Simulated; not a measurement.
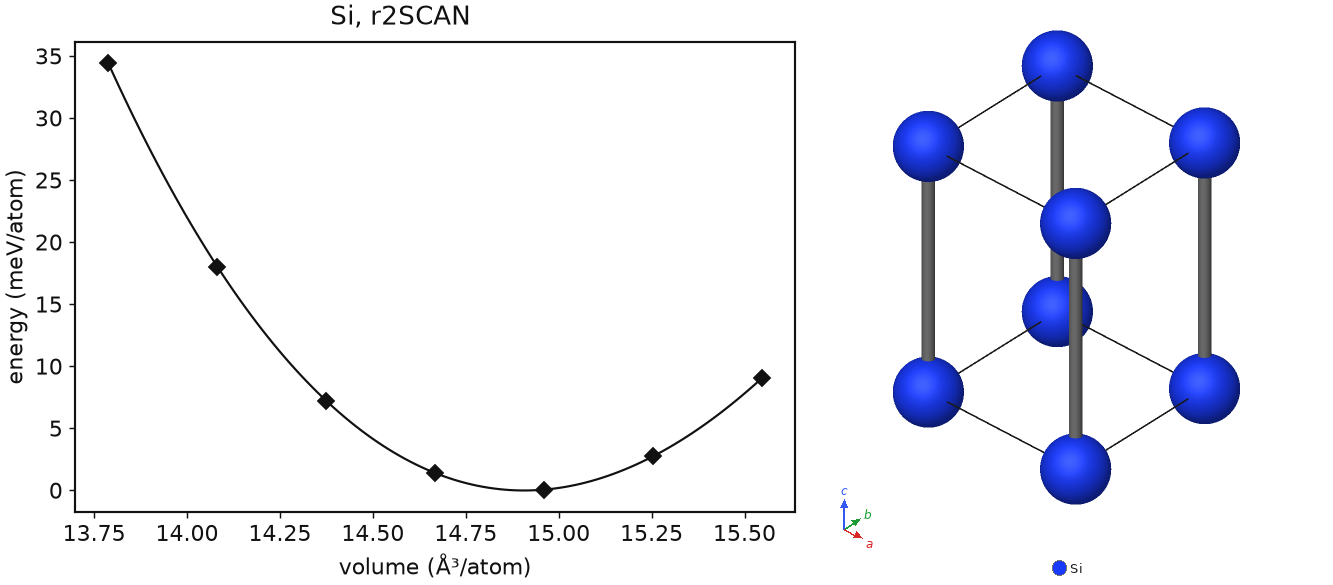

Plotted: energy against volume for Si, space group P6/mmm (No. 191). The conventional cell is drawn beside the plot.

The given structure:
```xyz
1
Lattice="2.6205 0.0000 0.0000 -1.3103 2.2695 0.0000 0.0000 0.0000 2.4664" Properties=species:S:1:pos:R:3 pbc="T T T"
Si    0.0000    0.0000    0.0000
```

How it was computed, with an electronic-structure code: all-electron LAPW DFT, no spin polarisation; energies at scaled volumes of the given cell, shape and fractions fixed, counted from the fit's minimum, third-order Birch-Murnaghan fit. Level: r2SCAN.

- k mesh: 12×12×11
- occupations: Fermi–Dirac
- smearing width: 0.05 eV
- potentials: all electron LAPW, scalar relativistic
- program settings: basis error eV/atom 0.001

From this curve and the settings, what does the calculation give for the pressure at the same points?

The pressure falls from 10.60 GPa at volume 13.79 Å³/atom to −4.34 GPa at 15.55 Å³/atom, and changes sign near 14.91 Å³/atom.

```
volume (Å³/atom)  pressure (GPa)
           13.79           10.60
           14.08            7.39
           14.37            4.51
           14.67            1.92
           14.96           -0.39
           15.25           -2.48
           15.55           -4.34
```

Limits of the calculation: shape and atomic fractions are frozen while scaling, which makes layered, chain and framework solids too stiff.

Timing: a run of the r2SCAN equation of state behind this took 39 s of wall time on one thread of AMD EPYC 7R43 (Zen 3). The host was shared, so the time is rough. The program was a development build.
